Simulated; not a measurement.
## Single-point calculation of CH7BOSSi (charge +2)

CH7BOSSi, charge +2, computed with UKS PBE-QIDH/def2-SVP.

Some settings of this run were made unusual or wrong on purpose. The geometry comes from this level: PBE0-D4/def2-TZVP. Figures and captions count atoms from 1; the log counts them from 0 in places.

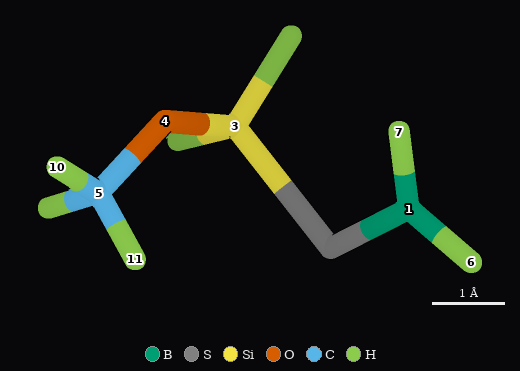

**Figure 1.** The structure as given in the input (stick view, seen at a tilt; atoms are numbered from 1 in the order of the input).

**The input**
```yaml
crystal:
  periodic: [false, false, false]
  atoms:
    - {symbol: B, position_ang: [-0.964587, 2.281102, 0.191110]}
    - {symbol: S, position_ang: [-1.763522, 0.719069, -0.103470]}
    - {symbol: Si, position_ang: [-0.421214, -0.565552, 0.989985]}
    - {symbol: O, position_ang: [1.021674, -0.724233, 0.242844]}
    - {symbol: C, position_ang: [1.184402, -1.267662, -1.049149]}
    - {symbol: H, position_ang: [-1.449896, 3.242356, -0.320987]}
    - {symbol: H, position_ang: [0.009713, 2.358209, 0.876075]}
    - {symbol: H, position_ang: [-0.137457, 0.010814, 2.318930]}
    - {symbol: H, position_ang: [-1.124286, -1.873214, 1.070245]}
    - {symbol: H, position_ang: [2.253210, -1.336827, -1.254438]}
    - {symbol: H, position_ang: [0.720578, -0.628692, -1.807322]}
    - {symbol: H, position_ang: [0.748382, -2.270468, -1.119725]}
basis:
  gaussian: {orbitals: def2-SVP, final_grid: {core_spheres: 5, valence_spheres: 4, degree: 11}}
total_charge: 2
magnetization: {spin_polarized: true, initial_magnetization: 0}
hamiltonian: {xc: {name: PBE-QIDH}}
scf: {lower_state_search: full}
output: {forces: true}
```

Launched with:
```bash
dft run in.yaml --threads 4 --pin off --events-out ev --progress --plain --max-ram 10444MiB
```

**Log**
```
Functional definition: PBE-QIDH
  name "PBE-QIDH"
  cite "Brémond, Sancho-García, Pérez-Jiménez & Adamo, J. Chem. Phys. 141, 031101 (2014) doi:10.1063/1.4890314"
  cite "Perdew, Burke & Ernzerhof, Phys. Rev. Lett. 77, 3865 (1996) doi:10.1103/PhysRevLett.77.3865"
  parameter a = 3^(-1/3)
  parameter c = 1/3
  exchange = (1 - a)*pbe_x + a*exact_x
  correlation = (1 - c)*pbe_c + c*(mp2_os + mp2_ss)
1104 factors; integrals over basis functions are off by at most 1.5e-3 eV
mean field evaluation 1: about -22513.7159 eV, gradient 5.1e1 eV
mean field evaluation 2: about -22513.7845 eV, gradient 5.0e1 eV
mean field evaluation 4: about -22522.1295 eV, gradient 2.5e1 eV
mean field evaluation 8: about -22527.1185 eV, gradient 3.8e0 eV
mean field evaluation 16: about -22527.2108 eV, gradient 9.0e-2 eV
mean field evaluation 32: about -22527.2204 eV, gradient 7.0e-4 eV
mean field evaluation 64: about -22529.6310 eV, gradient 2.2e-2 eV
mean field evaluation 96: about -22529.6311 eV, gradient 1.2e-5 eV
mean field evaluation 128: about -22492.0674 eV, gradient 4.7e1 eV
mean field evaluation 160: about -22527.6436 eV, gradient 6.5e0 eV
mean field evaluation 192: about -22527.4596 eV, gradient 1.9e0 eV
mean field evaluation 224: about -22529.6311 eV, gradient 1.4e-2 eV
mean field -22529.63112692 eV, -827.9486727817 hartree, gradient 2.9e-6 eV, S^2 1.017208; 10 other end points of the search recorded, 0 dependent functions left out
13 core orbitals not correlated: weight in the atoms' cores, before any rotation towards them, 1.000 or more for the frozen orbitals, at most 0.000 for the correlated occupied ones
reference -22529.63113841 eV, -827.9486732039 hartree; 14, 14 occupied and 86, 86 virtual orbitals, 1104 factors
second order -17.58046694 eV of doubles, -0.00000000 eV of singles
the calculation of the forces begins
mean field evaluation 256: about -22529.5742 eV, gradient 2.0e-1 eV
Total energy: -22535.49129405 eV, -828.1640299517 hartree
Atom 0 at    -0.964587     2.281102     0.191110 Å, force     1.169181     3.115429     0.150908 eV/Å
Atom 1 at    -1.763522     0.719069    -0.103470 Å, force    -1.931069    -1.296286    -0.495339 eV/Å
Atom 2 at    -0.421214    -0.565552     0.989985 Å, force    -2.396525    -0.824731     3.436738 eV/Å
Atom 3 at     1.021674    -0.724233     0.242844 Å, force     2.220029    -1.580021    -3.156906 eV/Å
Atom 4 at     1.184402    -1.267662    -1.049149 Å, force     2.117348     1.116828     0.652705 eV/Å
Atom 5 at    -1.449896     3.242356    -0.320987 Å, force     0.040428    -0.165413    -0.286353 eV/Å
Atom 6 at     0.009713     2.358209     0.876075 Å, force    -0.185177    -0.145710     0.278530 eV/Å
Atom 7 at    -0.137457     0.010814     2.318930 Å, force    -0.199488     0.392723    -0.268855 eV/Å
Atom 8 at    -1.124286    -1.873214     1.070245 Å, force     0.372188    -0.108616    -0.384736 eV/Å
Atom 9 at     2.253210    -1.336827    -1.254438 Å, force     0.166373    -0.087142     0.095426 eV/Å
Atom 10 at     0.720578    -0.628692    -1.807322 Å, force    -0.671908     0.196830    -0.215403 eV/Å
Atom 11 at     0.748382    -2.270468    -1.119725 Å, force    -0.701379    -0.613892     0.193284 eV/Å
Dipole moment:     0.168187    -0.173020    -0.332312 e Å
```

**What the run reported**

- outcome: converged
- total energy: −22535.4913 eV
- mean-field energy: −22529.6311 eV
- ⟨S²⟩: 1.017
- SCF solution under orbital rotations: stable
- largest force (length of the vector): 4.270 eV/Å
- hardware: 4 threads of Intel Xeon @ 2.50GHz, 15 GiB of memory available, shared host
- wall time: 35 s (CPU time 2.2 min)
- peak memory: 0.5 GiB

**What went wrong**

This input holds a deliberate fault: charge. The program still converged, but the numbers can't be taken as results for the intended system. ⟨S²⟩ is 1.02 against 0.00 for a pure state: the solution is spin-contaminated.
